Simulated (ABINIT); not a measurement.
# Bands of KCl along high-symmetry lines

Sylvite (KCl) (space group Fm3̄m, No. 225), with a = 6.293 Å. The bands below were taken from a PBE calculation by ABINIT (a plane-wave cutoff of 898 eV). Dots are the computed points. Zero is the top of the valence band.

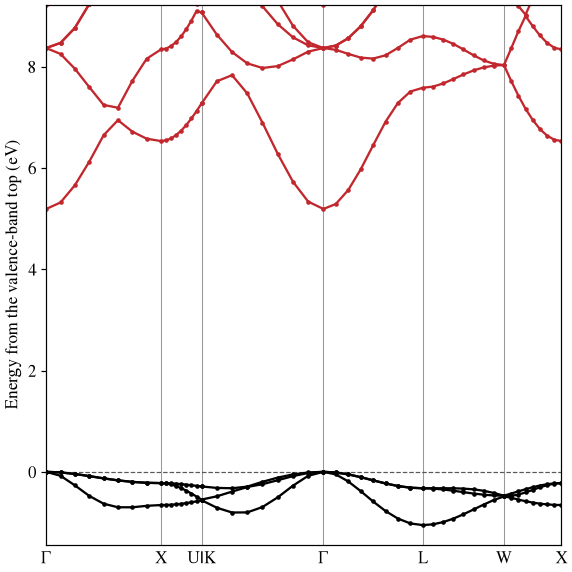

Both band edges lie at Γ on this path. The gap is 5.19 eV and direct on this path, to within 0.01 eV. The uppermost set of filled bands, three in number, spans 1.1 eV on these lines. Gaps from PBE tend to fall short of measured ones, often by a third or more.

| point | highest filled (eV) | lowest empty (eV) | difference (eV) |
| --- | --- | --- | --- |
| Γ | 0.00 | 5.19 | 5.19 |
| X | −0.22 | 6.53 | 6.75 |
| U | −0.29 | 7.27 | 7.56 |
| K | −0.29 | 7.27 | 7.56 |
| L | −0.32 | 7.58 | 7.91 |
| W | −0.47 | 8.03 | 8.50 |

Measured cost of this study's runs, whether or not they are used above (ABINIT, PBE, KCl, 2 atoms, cutoff 33 Ha), all on 8 MPI ranks of Intel Xeon Platinum 8375C at 2.90GHz (Ice Lake), shared host:

| run | k-mesh | wall time |
| --- | --- | --- |
| SCF | 6×6×6 | 10 s |
| bands | – | 21 s |

Each time is that of one step. Some steps read the files of earlier runs, which need not all be listed here.
